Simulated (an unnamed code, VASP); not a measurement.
# TlCl in two plane-wave programs

Wanted: the spread between two codes on one cell, functional and k mesh. The cell comes out of the VASP series on this material, whose earlier steps may have relaxed, scaled or displaced it; both programs get it as it stands.

Calculated with the unnamed code; plane waves, with VASP 6.6.1 beside it; single point at LDA, single point at LDA, spin-orbit coupling and band structure at LDA.

## Step 1: The starting structure

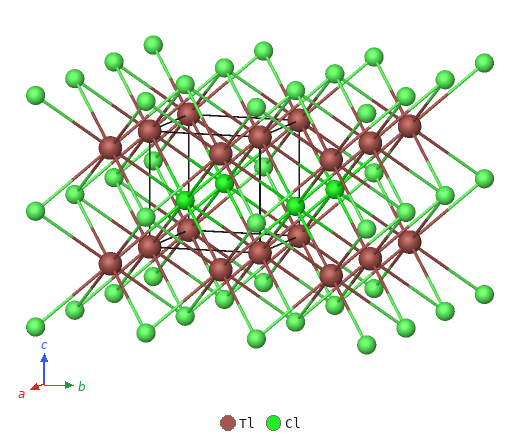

The starting structure, seen slightly off an axis (thallium brown, chlorine green). 2×2×1 cells are drawn. Some periodic images of atoms are drawn too.

## Step 2: VASP: single point, LDA

A single point gives forces, pressure and levels at one fixed geometry, so differences don't come from the geometry; what else differs is listed under the comparison.

Lines of VASP's logs that name or quote its potential files are left out.

INCAR

```
SYSTEM = TlCl
PREC = Accurate
ENCUT = 400
EDIFF = 1E-08
NELM = 100
ISMEAR = 0
SIGMA = 0.02
LREAL = .FALSE.
ALGO = Normal
GGA = CA
NBANDS = 16
LORBIT = 11
LWAVE = .FALSE.
LCHARG = .FALSE.
KPAR = 4
```

POSCAR

```
TlCl
1.0
    3.8340000000      0.0000000000      0.0000000000
    0.0000000000      3.8340000000      0.0000000000
    0.0000000000      0.0000000000      3.8340000000
Tl Cl
1 1
Direct
    0.0000000000      0.0000000000      0.0000000000
    0.5000000000      0.5000000000      0.5000000000
```

KPOINTS

```
Automatic mesh
0
Gamma
8 8 8
0 0 0
```

KPOINTS_OPT

```
points round the band edges
26
Reciprocal
  0.5000000000   0.0000000000   0.0000000000 1
  0.5000000000   0.0000000000   0.0000000000 1
  0.4951183996   0.0000000000   0.0000000000 1
  0.5048816004   0.0000000000   0.0000000000 1
  0.5000000000  -0.0048816004   0.0000000000 1
  0.5000000000   0.0048816004   0.0000000000 1
  0.5000000000   0.0000000000  -0.0048816004 1
  0.5000000000   0.0000000000   0.0048816004 1
  0.4816939984   0.0000000000   0.0000000000 1
  0.5183060016   0.0000000000   0.0000000000 1
  0.5000000000  -0.0183060016   0.0000000000 1
  0.5000000000   0.0183060016   0.0000000000 1
  0.5000000000   0.0000000000  -0.0183060016 1
  0.5000000000   0.0000000000   0.0183060016 1
  0.4951183996   0.0000000000   0.0000000000 1
  0.5048816004   0.0000000000   0.0000000000 1
  0.5000000000  -0.0048816004   0.0000000000 1
  0.5000000000   0.0048816004   0.0000000000 1
  0.5000000000   0.0000000000  -0.0048816004 1
  0.5000000000   0.0000000000   0.0048816004 1
  0.4816939984   0.0000000000   0.0000000000 1
  0.5183060016   0.0000000000   0.0000000000 1
  0.5000000000  -0.0183060016   0.0000000000 1
  0.5000000000   0.0183060016   0.0000000000 1
  0.5000000000   0.0000000000  -0.0183060016 1
  0.5000000000   0.0000000000   0.0183060016 1
```

The projector-augmented-wave data sets are Tl_d and Cl (LDA family, release 64).

On the command line:

```
$ mpirun -np 4 vasp_std
```

Numbers of over 12 decimals in the logs are rounded to 6 here.

The log of the run:

```text
[banner, memory and clock lines left out]
running    4 mpi-ranks, on    1 nodes
 distrk:  each k-point on    1 cores,    4 groups
 distr:  one band on    1 cores,    1 groups

 POSCAR found type information on POSCAR TlCl
 POSCAR found :  2 types and       2 ions
 LDA part: xc-table for (Slater(with rela. corr.)+CA(PZ))
 , standard interpolation
 POSCAR, INCAR and KPOINTS ok, starting setup
 FFT: planning ... GRIDC
 FFT: planning ... GRID_SOFT
 FFT: planning ... GRID
 WAVECAR not read
 entering main loop
       N       E                     dE             d eps       ncg     rms          rms(c)
DAV:   1     0.825748804866E+02    0.82575E+02   -0.87945E+03  1192   0.890E+02
DAV:   2    -0.445189811871E+01   -0.87027E+02   -0.84398E+02  1432   0.211E+02
DAV:   3    -0.729205384432E+01   -0.28402E+01   -0.28363E+01  1392   0.350E+01
DAV:   4    -0.731144000062E+01   -0.19386E-01   -0.19385E-01  1432   0.337E+00
DAV:   5    -0.731171730353E+01   -0.27730E-03   -0.27730E-03  1384   0.371E-01    0.314E+00
DAV:   6    -0.697780004994E+01    0.33392E+00   -0.63551E-01  1248   0.438E+00    0.204E+00
DAV:   7    -0.694996652549E+01    0.27834E-01   -0.89696E-02  1304   0.149E+00    0.122E+00
DAV:   8    -0.694390741321E+01    0.60591E-02   -0.17614E-02  1288   0.873E-01    0.269E-01
DAV:   9    -0.694353841109E+01    0.36900E-03   -0.16473E-03  1352   0.215E-01    0.107E-01
DAV:  10    -0.694357341653E+01   -0.35005E-04   -0.15490E-04  1296   0.679E-02    0.401E-02
DAV:  11    -0.694357063382E+01    0.27827E-05   -0.20083E-05  1320   0.259E-02    0.135E-02
DAV:  12    -0.694357086865E+01   -0.23483E-06   -0.11189E-06  1392   0.713E-03    0.965E-03
DAV:  13    -0.694357055132E+01    0.31733E-06   -0.10896E-06  1304   0.567E-03    0.131E-03
DAV:  14    -0.694357055508E+01   -0.37610E-08   -0.56770E-08  1336   0.137E-03
   1 F= -.69435706E+01 E0= -.69435706E+01  d E =-.213379E-14
 Start KPOINTS_OPT (optional k-point list driver)
k-point batch [1-26\26]
       N       E                     dE             ncg
DAV:   1     0.234214525998E+03   -0.11352E+05      872
DAV:   2    -0.206209282776E+04   -0.22963E+04     1024
DAV:   3    -0.213638671195E+04   -0.74294E+02     1040
DAV:   4    -0.213680757954E+04   -0.42087E+00     1192
DAV:   5    -0.213681287848E+04   -0.52989E-02     1160
DAV:   6    -0.213681298138E+04   -0.10291E-03     1200
DAV:   7    -0.213681298382E+04   -0.24395E-05     1200
DAV:   8    -0.213681298389E+04   -0.63854E-07     1248
DAV:   9    -0.213681298389E+04   -0.17308E-08      992
```

OUTCAR, selected parts (step 2):

```text
ion  position               nearest neighbor table
   1  0.000  0.000  0.000-   2 3.32   2 3.32   2 3.32   2 3.32   2 3.32   2 3.32   2 3.32   2 3.32

  LATTYP: Found a simple cubic cell.
 ALAT       =     3.8340000000

 Subroutine GETGRP returns: Found 48 space group operations
 (whereof 48 operations were pure point group operations)

The static configuration has the point symmetry O_h .

 Found     35 irreducible k-points:

   k-points           NKPTS =     35   k-points in BZ     NKDIM =     35   number of bands    NBANDS=     16

   dimension x,y,z NGX =    28 NGY =   28 NGZ =   28
   dimension x,y,z NGXF=    56 NGYF=   56 NGZF=   56

   ENCUT  =  400.0 eV  29.40 Ry    5.42 a.u.   6.25  6.25  6.25*2*pi/ulx,y,z

   NELECT =      20.0000    total number of electrons

 k-points in reciprocal lattice and weights: Automatic mesh
   0.00000000  0.00000000  0.00000000       0.002
   0.12500000  0.00000000  0.00000000       0.012
   0.25000000  0.00000000  0.00000000       0.012
   0.37500000  0.00000000  0.00000000       0.012
   0.50000000  0.00000000  0.00000000       0.006
   0.12500000  0.12500000  0.00000000       0.023
   0.25000000  0.12500000  0.00000000       0.047
   0.37500000  0.12500000  0.00000000       0.047
   0.50000000  0.12500000  0.00000000       0.023
[...]
0.50000000  0.50000000  0.37500000       0.012
   0.50000000  0.50000000  0.50000000       0.002

 average (electrostatic) potential at core
       1 -85.5390       2 -95.4520

 E-fermi :   2.5733

 k-point     1 :       0.0000    0.0000    0.0000
  band No.  band energies     occupation
    ...
      6      -7.2063      2.00000
      7      -2.2084      2.00000
      8       0.9373      2.00000
      9       0.9373      2.00000
     10       0.9373      2.00000
     11      10.0842      0.00000
     12      10.0842      0.00000
     13      10.1154      0.00000
     14      10.1154      0.00000
     15      10.1154      0.00000
    ...

 k-point     2 :       0.1250    0.0000    0.0000
  band No.  band energies     occupation
    ...
      6      -7.2051      2.00000
      7      -2.3486      2.00000
      8       0.9994      2.00000
      9       0.9994      2.00000
     10       1.0570      2.00000
     11       8.5322      0.00000
     12       9.9307      0.00000
     13       9.9307      0.00000
     14      10.1797      0.00000
     15      11.2922      0.00000
    ...

 k-point     3 :       0.2500    0.0000    0.0000
  band No.  band energies     occupation
    ...
      6      -7.2024      2.00000
      7      -2.6710      2.00000
      8       1.1549      2.00000
      9       1.1549      2.00000
     10       1.4231      2.00000
     11       6.7245      0.00000
     12       9.4817      0.00000
     13       9.4817      0.00000
     14      10.4516      0.00000
     15      12.7588      0.00000
    ...

  Total       -1.1255198     -1.1255198     -1.1255198      0.0000000      0.0000000      0.0000000
  in kB      -31.9968620    -31.9968620    -31.9968620      0.0000000      0.0000000      0.0000000
  external PRESSURE =     -31.9968620 kB  Pullay stress =       0.0000000 kB

  energy-cutoff  :      400.00
  volume of cell :       56.36
      direct lattice vectors                 reciprocal lattice vectors
     3.834000000  0.000000000  0.000000000     0.260824204  0.000000000  0.000000000
     0.000000000  3.834000000  0.000000000     0.000000000  0.260824204  0.000000000
     0.000000000  0.000000000  3.834000000     0.000000000  0.000000000  0.260824204

 POSITION                                       TOTAL-FORCE (eV/Angst)
 -----------------------------------------------------------------------------------
      0.00000      0.00000      0.00000         0.000000      0.000000      0.000000
      1.91700      1.91700      1.91700         0.000000      0.000000      0.000000
 -----------------------------------------------------------------------------------
    total drift:                               -0.000000      0.000000      0.000000

  FREE ENERGIE OF THE ION-ELECTRON SYSTEM (eV)
  ---------------------------------------------------
  free  energy   TOTEN  =        -6.9435705551 eV

  energy  without entropy=       -6.9435705551  energy(sigma->0) =       -6.94357056

 total charge
# of ion       s       p       d       tot
------------------------------------------
    1        1.302   0.128   9.659  11.089
    2        1.600   3.456   0.000   5.055
--------------------------------------------------
tot          2.902   3.584   9.659  16.144

[... 3 further parts left out ...]
```

The run ends at a pressure of -3.20 GPa.

## Step 3: unnamed code: single point, LDA

The unnamed code runs on its default PAW (the set named soft_2) files.

The same cell, functional (in two slightly different forms), mesh and smearing now go to the unnamed code, which takes its cutoff from its data sets.

input.yaml

```yaml
crystal:
  lattice:
    - [3.834, 0.0, 0.0]
    - [0.0, 3.834, 0.0]
    - [0.0, 0.0, 3.834]
  atoms:
    - { symbol: Tl, position: [0.0, 0.0, 0.0] }
    - { symbol: Cl, position: [0.5, 0.5, 0.5] }
hamiltonian:
  xc: lda
  pseudopotentials: { kind: paw }
kpoints:
  mp_grid: { grid: [8, 8, 8] }
scf:
  occupations: { method: gaussian, width: 0.02 }
  n_extra_bands: 4
output:
  forces: true
  stress: true
  eigenvalues: true
  write_density: true
  write_potential: true
  elf: true
  volumetric_format: npy
```

On the command line:

```
$ dft run input.yaml --threads 2 --pin off --max-ram 4608MiB --backend cpu --events-out ev --progress --plain --runs-dir out
```

The log of the run:

```text
scf.n_extra_bands = 4 over 10 filled bands (N_el = 20.0): the run solves 14 bands
Engine: dft, aarch64-unknown-linux-gnu
Pseudopotentials: kind: paw
Pseudopotential: Tl, paw, valence charge 13, recommended cutoff 420 eV (normal), Tl.paw
Pseudopotential: Cl, paw, valence charge 7, recommended cutoff 420 eV (normal), Cl.paw
Functional definition: SPW92
  exchange = slater_x
  correlation = pw_c
Crystal: 2 atoms, lattice volume = 56.358 Å³
Basis set: ecut = 420 eV, 1141 PW (Γ)
Bands: 14, of which v1, the nominal top of the filled ones, is band 10 counted from 1 (9 counted from 0)
Symmetry: 48 space group operations
Space group: Pm-3m (ITA 221), of the structure as read, at distance tolerance 3.8e-5 Å
k-points: 35 of 512
Non-local potential: Tl, projectors of the file, l = 0: 2, l = 1: 2, l = 2: 2, l = 3: 1
Non-local potential: Cl, projectors of the file, l = 0: 2, l = 1: 2, l = 2: 2
PAW form: soft (Blöchl's): semilocal exchange-correlation on the pseudo side does not see the compensation charge
PAW frozen core: Tl, regenerated for the run's functional, and the local potential with it (the file was generated under x = pbe(κ = 0.804, μ = 0.219515), c = pbe(β = 0.066725))
PAW frozen core: Cl, regenerated for the run's functional, and the local potential with it (the file was generated under x = pbe(κ = 0.804, μ = 0.219515), c = pbe(β = 0.066725))
PAW one-centre angular grid: Tl, 590 points (default); XC on 64 Gauss nodes
PAW one-centre angular grid: Cl, 110 points (default); XC on 64 Gauss nodes
Initial density: superposition of atomic densities (neutral atoms: chi_scale 0, normalization atom), corrected by the library's trained network
Initial wavefunctions: pseudopotential atomic-orbital guess
Functional: x = slater, c = lda
SCF iter   1: F=—  HF=-12192.403716 eV  |F-HF|=—  |Δ(HF+E_count)|=         —  Δρ=6.97e-3  dr2=4.07e-2  ethr=1.77e-3  ⟨swp⟩=6.3  Hψ=2700  notcnv=0
preconditioner: auto → none  [insulator: Δε(μ)=1.728 eV  Ē_g=13.158 eV  σ=0.020 eV  W_gap=1.00  n_scr=6 (ndim 8)  ℏωp=22.1 eV  f_vac=0.000  D(μ)=0.00/eV (n_scr^D=0)  ε∞_Penn≈3.8]
SCF iter   2: F=—  HF=-12192.389971 eV  |F-HF|=—  |Δ(HF+E_count)|=   1.37e-2  Δρ=3.02e-3  dr2=4.13e-3  ethr=2.04e-4  ⟨swp⟩=2.3  Hψ=1089  notcnv=0
SCF iter   3: F=—  HF=-12192.388700 eV  |F-HF|=—  |Δ(HF+E_count)|=   1.27e-3  Δρ=1.16e-3  dr2=4.96e-4  ethr=2.06e-5  ⟨swp⟩=2.0  Hψ=979  notcnv=0
SCF iter   4: F=—  HF=-12192.388551 eV  |F-HF|=—  |Δ(HF+E_count)|=   1.49e-4  Δρ=3.65e-4  dr2=4.40e-5  ethr=2.48e-6  ⟨swp⟩=1.0  Hψ=491  notcnv=0
SCF iter   5: F=—  HF=-12192.388534 eV  |F-HF|=—  |Δ(HF+E_count)|=   1.69e-5  Δρ=4.47e-5  dr2=5.52e-7  ethr=2.20e-7  ⟨swp⟩=2.2  Hψ=831  notcnv=0
SCF iter   6: F=-12192.388534 eV  HF=-12192.388534 eV  |F-HF|=5.78e-10  |Δ(HF+E_count)|=   1.01e-7  Δρ=4.21e-6  dr2=6.19e-9  ethr=5.00e-10  ⟨swp⟩=8.0  Hψ=3142  notcnv=0
SCF 1 converged in 6 iterations: F = -12192.388534 eV  dr2 = 6.19e-9
  greatest PAW one-centre occupation: 0.966 electrons in one spin orbital (limit 2), on the Tl atom at site 0 (counted from 0), in its partial waves of l = 2
SCF converged after 6 iterations
Free energy (F): -12192.388534 eV
Harris-Foulkes:  -12192.388534 eV  (|F-HF|=5.78e-10)
Internal energy: -12192.388534 eV  (E = F + TS)
E sigma→0 (E₀):  -12192.388534 eV
Fermi energy:    5.806483 eV
--- Per-component energies (eV) ---
  E_band       = -44.738198
  E_kinetic    = 490.965365
  E_local      = -1194.531541  (includes V_loc(G=0)·N_el)
  E_nonlocal   = 352.240361
  E_hartree    = 419.841249
  E_xc         = -334.288921
  E_vxc        = -263.560277  (∫ρ·V_xc dr)
  E_paw        = -10491.050259  (= ΣΔE_a)
  E_vpaw       = -269.536592  (= ΣTr[D̂ρ^β])
  E_aug_tail   = 0.000132  (compensation charges beyond the density's cutoff)
  E_ewald      = -1435.613851
  E_core_change = 0.048931  (= ΣΔE_core)
  E_smearing   = -0.000000  (= −TS)
  E_closure    = 0.000000  (closes the sum)
  Σ components = -12192.388534   (vs F -12192.388534, Δ=0.00e0)
--- Forces (eV/Å), atoms counted from 1 ---
  atom   1  Tl     0.00000000    -0.00000000     0.00000000
  atom   2  Cl     0.00000000    -0.00000000     0.00000000
  max |Σ_I F_I| component: 2.21e-29 eV/Å
--- Stress (GPa, compression-positive) ---
       -3.159050       0.000000       0.000000
        0.000000      -3.159050       0.000000
        0.000000       0.000000      -3.159050
  P = ⅓ Tr σ = -3.1591 GPa (-31.591 kbar)
--- Band table (eV; the first three rows and the last of 35) ---
  k-point 0: bands = [... 6 lower, 0.1745, 3.3636, 3.3636, 3.3636, 12.4718, 12.4718, 12.5311, 12.5311]
  k-point 1: bands = [... 6 lower, 0.0381, 3.4255, 3.4255, 3.4795, 10.9445, 12.3429, 12.3429, 12.5658]
  k-point 2: bands = [... 6 lower, -0.2770, 3.5810, 3.5810, 3.8379, 9.1383, 11.8884, 11.8884, 12.8328]
  k-point 34: bands = [... 6 lower, 2.5934, 2.8673, 2.8673, 2.8673, 7.2063, 7.2063, 7.2063, 17.4744]
```

Elapsed: 1.4 s, on 2 threads of Arm Neoverse V1, shared host; peak memory 0.3 GiB; 2.5 s of CPU time.

The run ends at a pressure of -3.16 GPa.

## Step 4: Side by side

Known differences besides the PAW data sets themselves: the two LDA forms differ slightly; the cutoff is 420 eV in the unnamed code and 400 eV in VASP; the unnamed code makes its cores anew for this functional, VASP keeps those of its LDA data sets. Total energies have different zeros and are not compared.

The two programs side by side:

| quantity | unnamed code | VASP | difference |
| --- | --- | --- | --- |
| pressure (GPa) | -3.16 | -3.20 | +0.04 |
| gap on the k mesh (eV) | 1.863 | 1.842 | +0.021 |

The unnamed code's pressure holds a Pulay correction of 0.02 GPa; VASP's holds none.

## Step 5: Further runs

An all-electron run, which needs no data sets, serves as referee.

| run | difference in gap on the k mesh (eV) |
| --- | --- |
| as above | 0.021 |
| unnamed code's all-electron LAPW method | 0.020 |

The further unnamed-code run took 6.1 s on 2 threads of Arm Neoverse V1, shared host.

## Step 6: unnamed code: single point, LDA, spin-orbit coupling

A single point gives forces, pressure and levels at one fixed geometry, so differences don't come from the geometry; what else differs is listed under the comparison.

The cell comes out of the VASP series on this material, whose earlier steps may have relaxed, scaled or displaced it; both programs get it as it stands.

input.yaml, the sections that differ from step 3:

```yaml
hamiltonian:
  xc: lda
  pseudopotentials: { kind: paw_fr }
magnetization:
  noncollinear: true
  spin_orbit: true
scf:
  occupations: { method: gaussian, width: 0.02 }
  n_extra_bands: 8
# crystal, kpoints, output: as in step 3
```

The log of the run:

```text
[...]
non-collinear run that drives no moment, with spin-orbit: no starting moment large enough to seed its density (crystal.atoms[].spin), no starting occupations that ask for one, no magnetisation constraint and no magnetic field, so the semilocal B_xc is pinned to zero
Crystal: 2 atoms, lattice volume = 56.358 Å³
Basis set: ecut = 420 eV, 1141 PW (Γ)
[...]
k-point 0: bands = [... 16 lower, 3.3977, 3.3977, 3.3977, 3.3977, 10.9670, 10.9670, 12.4778, 12.4778, ... 4 higher]
  k-point 1: bands = [... 16 lower, 3.4587, 3.4587, 3.4975, 3.4975, 10.3262, 10.3262, 11.9328, 11.9328, ... 4 higher]
  k-point 2: bands = [... 16 lower, 3.6109, 3.6109, 3.8294, 3.8294, 8.8463, 8.8463, 11.2912, 11.2912, ... 4 higher]
  k-point 34: bands = [... 16 lower, 2.8649, 2.8649, 2.8649, 2.8649, 6.2701, 6.2701, 7.5578, 7.5578, ... 4 higher]
[key lines of the parts left out:]
SCF converged after 7 iterations
Magnetization: |M| = 0.0000 μB,  M = (+0.0000, +0.0000, +0.0000) μB
Free energy (F): -12226.373093 eV
Fermi energy:    5.568310 eV
P = ⅓ Tr σ = -3.3484 GPa (-33.484 kbar)
```

Wall time 9.2 s (2 threads); peak memory 0.44 GiB; 17 s of CPU time.

The run ends at a pressure of -3.35 GPa.

(Continued in part 2 of 2.)

[Lines on the potential files, build, host, timing and source positions are cut from VASP's logs without a mark.]

[Logs are printed without paths, hosts, clocks, repeated set-up lines and the standing remarks that a program may print on its own settings, such as how far it seeks lower states.]

[Hosts, paths, dates, database ids (printed as entryN), source tags and the programs' standing remarks are cut or masked in the printed files.]
